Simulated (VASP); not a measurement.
# Electron bands of CdS, by element

Greenockite (CdS) (space group P6₃mc, No. 186); a = 4.083 Å and c = 6.648 Å. Computed with LDA in VASP (a plane-wave cutoff of 350 eV and 6 × 6 × 4 k-points). The size of the dots shows how much of each state lies on each element, as shares of the weight projected on atoms.

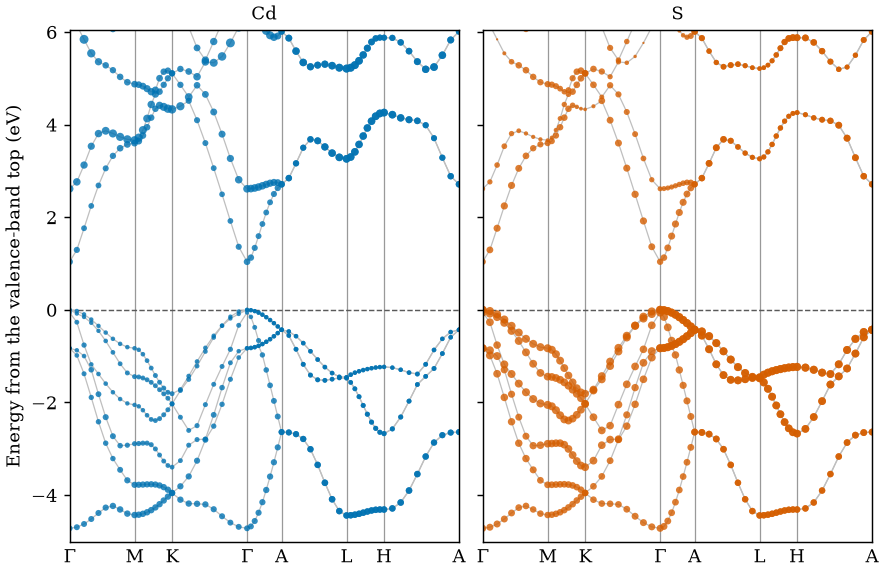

At the valence-band top, at Γ, 78 % of the weight lies on S and 22 % on Cd. At the conduction-band bottom, at Γ, 52 % of the weight lies on Cd and 48 % on S. Both band edges lie at Γ on this path. The gap is 1.04 eV and direct on this path, to within 0.01 eV. LDA as a rule gives too small a gap, so the measured one is probably larger. Spin–orbit coupling isn't included.

Run time: 14 s on 8 MPI ranks of AMD EPYC 9R45 (Zen 5), shared host (VASP, SCF and bands, LDA, CdS, 4 atoms, k-mesh 6×6×4, cutoff 350 eV).
